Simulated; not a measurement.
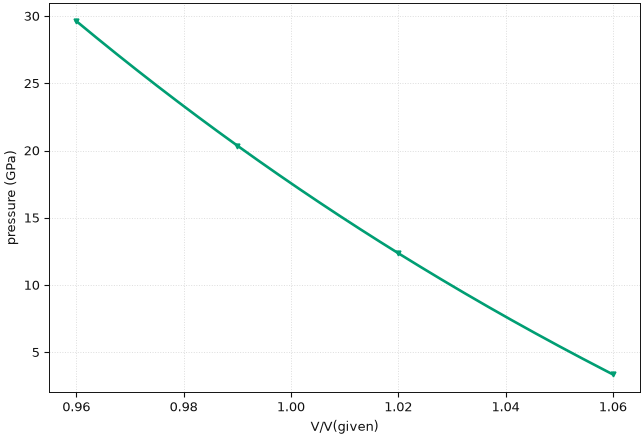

Plotted: pressure against V/V(given) for TaCuN₂, space group R-3m (No. 166).

The given structure:
```yaml
crystal:
  lattice:
    - [1.56800, 0.90530, 5.81270]
    - [-1.56800, 0.90530, 5.81270]
    - [0.00000, -1.81060, 5.81270]
  atoms:
    - { symbol: Ta, position: [0.50000, 0.50000, 0.50000] }
    - { symbol: Cu, position: [0.00000, 0.00000, 0.00000] }
    - { symbol: N, position: [0.11900, 0.11900, 0.11900] }
    - { symbol: N, position: [0.88100, 0.88100, 0.88100] }
```

How it was computed, with an electronic-structure code: periodic Kohn-Sham DFT of a crystal at fixed atoms, scaled to the stated factor times the given cell; pressure positive in compression. Level: PBEsol.

method frozen-core PAW; relativity scalar; k mesh 12×12×12; occupations Fermi–Dirac; smearing width 0.05 eV; wave cutoff 420 eV; PAW set soft_2.

V(given) is 12.38 Å³/atom.

From this curve and the settings, what does the calculation give for the largest field gradient Vzz at the same points?

The largest field gradient Vzz falls from 39.198 1e21 V/m² at V/V(given) 0.96 to 35.689 1e21 V/m² at 1.06.

```tsv
V/V(given)	largest field gradient Vzz (1e21 V/m²)
0.96	39.198
0.99	38.067
1.02	37.018
1.06	35.689
```

Note: PAW files made with PBE; field gradient without spin-orbit coupling on heavy atoms; no spin-orbit coupling on heavy atoms; the volumes run don't bracket the minimum of the energy, so any equilibrium value is extrapolated; shape and atomic fractions are frozen while scaling, which makes layered, chain and framework solids too stiff.

Cost: 4 timed runs behind this (inputs of 4 atoms) took 15 to 16 s of wall time each, on one thread of Arm Neoverse V1. Launch command: `dft run input.yaml --threads 1 --pin off --max-ram 4096MiB --backend cpu --events-out ev --progress --plain --runs-dir out`. The hosts were shared, and the program was a development build.
